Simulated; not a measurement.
# Geometry relaxation of H₂O

H₂O, computed with RKS PBE0-D4/def2-TZVP.

Figures and captions count atoms from 1; the log counts them from 0 in places.

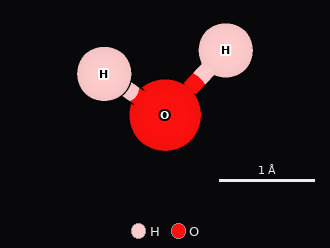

*The starting structure (ball-and-stick view, seen at a tilt).*

Bond lengths as drawn: H–O 0.96 Å.

## The input
```yaml
crystal:
  periodic: [false, false, false]
  atoms:
    - {symbol: H, position_ang: [1.197453, 1.752985, 2.501726]}
    - {symbol: O, position_ang: [1.091398, 0.868631, 2.144571]}
    - {symbol: H, position_ang: [0.140838, 0.741112, 2.065376]}
basis:
  gaussian: {orbitals: def2-TZVP}
hamiltonian: {xc: pbe0, dispersion: d4}
relax: {f_tol: 0.005, max_steps: 200}
```

Machine: 8 threads of Intel Xeon @ 2.50GHz, 180 GiB of memory available, shared host.

Run as:
```bash
dft run in.yaml --threads 8 --pin off --events-out ev --progress --plain --max-ram 19148MiB
```

## Log
```
Functional definition: PBE0
  name "PBE0"
  cite "Adamo & Barone, J. Chem. Phys. 110, 6158 (1999) doi:10.1063/1.478522"
  cite "Perdew, Burke & Ernzerhof, Phys. Rev. Lett. 77, 3865 (1996) doi:10.1103/PhysRevLett.77.3865"
  parent pbe
  parameter a = 0.25
  parameter kappa = 0.804
  parameter beta = 0.06672455060314922
  exchange = (1 - a)*pbe_x(kappa = kappa, mu = beta*pi^2/3) + a*exact_x
  correlation = pbe_c(beta = beta)
239 factors; their error is unknown
mean field evaluation 1: about -2074.4229 eV, gradient 5.0e1 eV
mean field evaluation 2: about -2069.6114 eV, gradient 7.2e1 eV
mean field evaluation 4: about -2078.3293 eV, gradient 1.6e-1 eV
mean field evaluation 8: about -2078.3328 eV, gradient 2.6e-1 eV
mean field -2078.33285073 eV, -76.3773235197 hartree, gradient 1.3e-5 eV, S^2 0.000000; 0 other end points of the search recorded, 0 dependent functions left out
the calculation of the forces begins
reference -2078.33286476 eV, -76.3773240354 hartree; 5, 5 occupied and 38, 38 virtual orbitals, 239 factors
relax step   1: F+E_penalty+E_count = -2078.33711006 eV  Δ(F+E_penalty+E_count) = +0.000e0 eV  max|allowed force component| = 1.452e-1 eV/Å  Δτ_max = 0.0000 Å  (23 SCF iters, accepted)
these checks for a lower state are left out or cut short: starts, cluster_reference, orbital_swaps, neighbouring_geometries, increment
239 factors; their error is unknown
mean field evaluation 16: about -2078.3294 eV, gradient 3.0e-1 eV
mean field -2078.33306580 eV, -76.3773314235 hartree, gradient 1.2e-5 eV, S^2 0.000000; 0 other end points of the search recorded, 0 dependent functions left out
the calculation of the forces begins
reference -2078.33307981 eV, -76.3773319384 hartree; 5, 5 occupied and 38, 38 virtual orbitals, 239 factors
relax step   2: F+E_penalty+E_count = -2078.33732217 eV  Δ(F+E_penalty+E_count) = -2.121e-4 eV  max|allowed force component| = 2.988e-2 eV/Å  Δτ_max = 0.0017 Å  (27 SCF iters, accepted)
these checks for a lower state are left out or cut short: starts, cluster_reference, orbital_swaps, neighbouring_geometries, increment
239 factors; their error is unknown
mean field -2078.33307681 eV, -76.3773318278 hartree, gradient 1.2e-5 eV, S^2 0.000000; 0 other end points of the search recorded, 0 dependent functions left out
the calculation of the forces begins
reference -2078.33309081 eV, -76.3773323425 hartree; 5, 5 occupied and 38, 38 virtual orbitals, 239 factors
relax step   3: F+E_penalty+E_count = -2078.33733248 eV  Δ(F+E_penalty+E_count) = -1.032e-5 eV  max|allowed force component| = 2.028e-3 eV/Å  Δτ_max = 0.0005 Å  (28 SCF iters, accepted)
239 factors; their error is unknown
mean field evaluation 32: about -2078.3294 eV, gradient 2.5e-1 eV
```

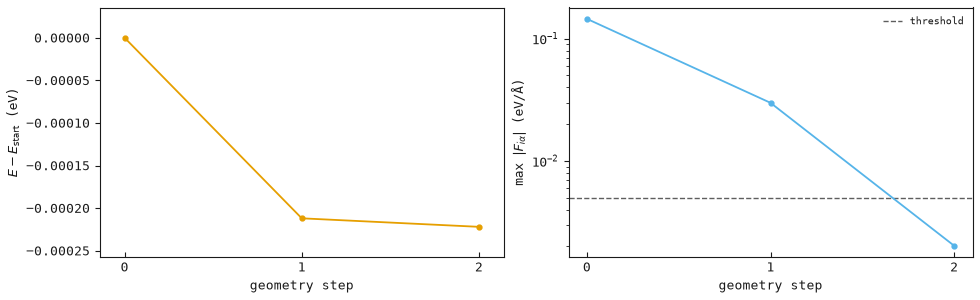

*Progress of the relaxation, step by step (the first geometry is step 0 here and step 1 in the log).*

Over 2 geometry steps the energy falls by next to nothing (0.0 eV). The largest force component goes from 0.15 to 0.002 eV/Å. No atom moves by more than 0.005 Å after the best rigid fit.

```
mean field -2078.33307681 eV, -76.3773318278 hartree, gradient 1.2e-5 eV, S^2 0.000000; 1 other end points of the search recorded, 0 dependent functions left out
the calculation of the forces begins
reference -2078.33309081 eV, -76.3773323425 hartree; 5, 5 occupied and 38, 38 virtual orbitals, 239 factors
Total energy: -2078.33734649 eV, -76.3774887358 hartree
Atom 0 at     1.196359     1.752380     2.501452 Å, force    -0.001042     0.000422     0.000138 eV/Å
Atom 1 at     1.090687     0.868043     2.144315 Å, force     0.002028    -0.001310    -0.000464 eV/Å
Atom 2 at     0.142643     0.742304     2.065907 Å, force    -0.000986     0.000888     0.000326 eV/Å
Dipole moment:    -0.310630     0.279735     0.102782 e Å
```

## Trajectory as extended XYZ (Å, eV, eV/Å), 3 frames, from step=1 to step=3
```
3
Properties=species:S:1:pos:R:3:forces:R:3 step=1 energy=-2078.33711
H     1.1975    1.7530    2.5017   -0.0151  -0.0027  -0.0015
O     1.0914    0.8686    2.1446   -0.1301  -0.0305  -0.0161
H     0.1408    0.7411    2.0654    0.1452   0.0332   0.0176
3
Properties=species:S:1:pos:R:3:forces:R:3 step=2 energy=-2078.33732
H     1.1966    1.7525    2.5015   -0.0046   0.0004   0.0000
O     1.0908    0.8682    2.1444   -0.0253  -0.0087  -0.0042
H     0.1423    0.7420    2.0658    0.0299   0.0083   0.0042
3
Properties=species:S:1:pos:R:3:forces:R:3 step=3 energy=-2078.33733
H     1.1964    1.7524    2.5015   -0.0010   0.0004   0.0001
O     1.0907    0.8680    2.1443    0.0020  -0.0013  -0.0005
H     0.1426    0.7423    2.0659   -0.0010   0.0009   0.0003
```

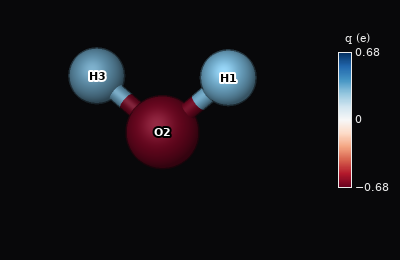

*Mulliken charges, as the colour of each atom (ball-and-stick view, seen at a tilt; atoms are numbered from 1 in the order of the input; Mulliken charges depend strongly on the basis).*

By element: H +0.32 and O −0.65 e.

## Key numbers

| quantity | value |
| --- | --- |
| outcome | converged |
| total energy | −2078.3373 eV |
| mean-field energy | −2078.3331 eV |
| dispersion energy | −0.0043 eV |
| SCF solution under orbital rotations | stable |
| largest force (length of the vector) at the end | 0.002 eV/Å |
| dipole moment | 2.07 D |
| wall time | 1.2 s (CPU time 3.6 s) |
| peak memory | 0.54 GiB |
